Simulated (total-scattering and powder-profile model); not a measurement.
# Li₂MnSiO₄: how vibrations blur the distances

Li₂MnSiO₄ in the tetragonal space group I4̄2m, a = 4.514 Å and c = 8.561 Å (computed by DFT). G(r) was computed for X-rays from the same positions with three strengths of thermal motion, and cut at Q = 22 Å⁻¹.

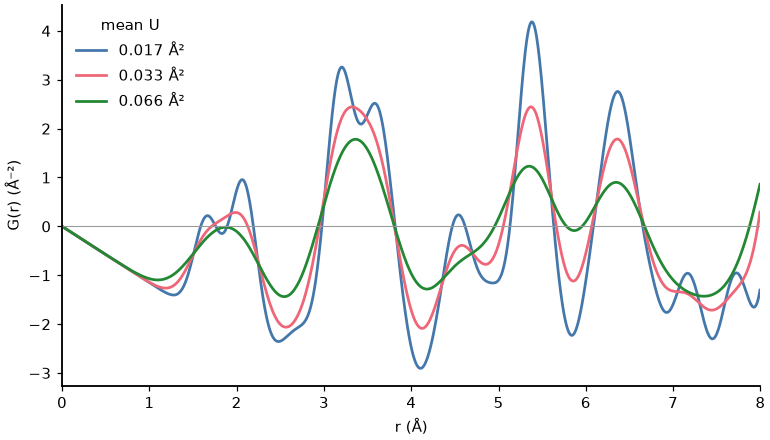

The highest peak shown, at 5.38 Å, sinks from 4.2 to 1.2 Å⁻² as the mean square displacement of the atoms (along one direction) goes from 0.017 to 0.066 Å². A pair's distance spreads by the displacements of both atoms, so its peak has the variance Uᵢ + Uⱼ; the number of pairs, and with it the area, stays. The model lets near neighbours move partly together, which keeps the first peaks sharper than the far ones. Whether Li₂MnSiO₄ takes this structure at room conditions isn't tested here.
